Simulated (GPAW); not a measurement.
## Electronic structure of GaP in real space

```xyz
4
Lattice="3.8417 0.0000 0.0000 -1.9209 3.3270 0.0000 0.0000 0.0000 6.3329" Properties=species:S:1:pos:R:3 pbc="T T T"
Ga    0.0000    2.2180    0.0003
Ga    1.9209    1.1090    3.1668
P     0.0000    2.2180    2.3682
P     1.9209    1.1090    5.5347
```

Space group P6₃mc; a structure from a database of computed crystals, not necessarily the ambient phase.

All numbers below come from Kohn-Sham DFT of a periodic cell, BEEF-vdW, GPAW PAW data sets (gpaw-data 1.2.1) in GPAW.

In a PAW calculation such maps are meaningful between the atoms, not at the nuclei.

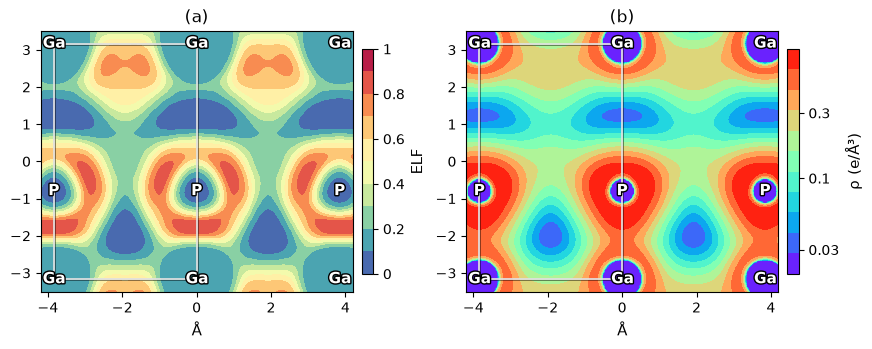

Figure 1. (a) ELF; (b) valence charge density (pseudo) on the (010) plane of the conventional cell.

**Read the bonding off the picture.**

- Atoms in the plane: Ga and P.
- Ga–P (2.37 Å): the density is about 0.54 e/Å³ at the midpoint; the ELF peaks at about 0.90 between the atoms (localised, covalent bonding).
- Between the atoms the lowest density in this plane is 0.03 e/Å³.

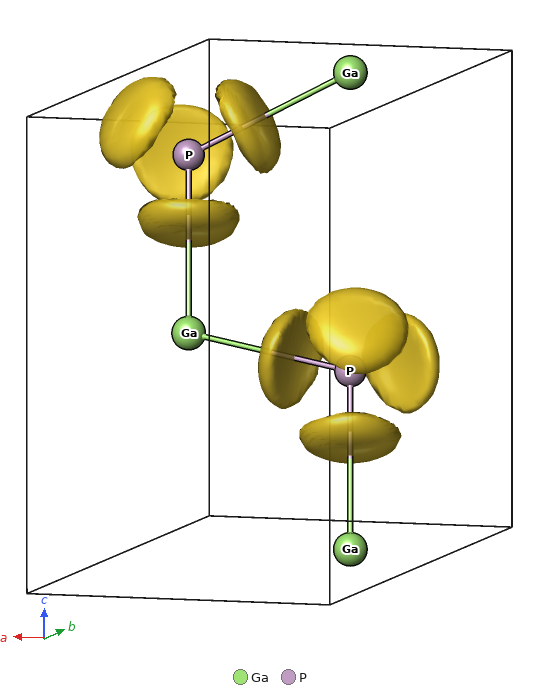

Figure 2. Isosurface of the ELF at 0.8 (yellow), seen at an oblique angle. Core shells and regions of very low density are left out. Sticks mark near contacts.

**Identify the bonds, lone pairs and shells in this picture.**

The ELF exceeds this value in eight regions between bonded Ga–P atoms (shared pairs), counted in one cell of 4 atoms. Regions shared between cells count once.


Ga–P (2.36 Å): the ELF peaks at about 0.90 between the atoms, as expected for a shared electron pair.

**Does the calculation make it a metal, or give it a gap?**

It is gapped, with a Kohn–Sham gap of 1.5 eV on the k-point mesh (the band edges may lie off the mesh, which would make the gap smaller).

Timing: the GPAW run behind this (4 atoms in its input) needed 14 s of wall time on one thread of AMD EPYC 7B13 (Zen 3). The host was shared with other jobs, which can slow a run.
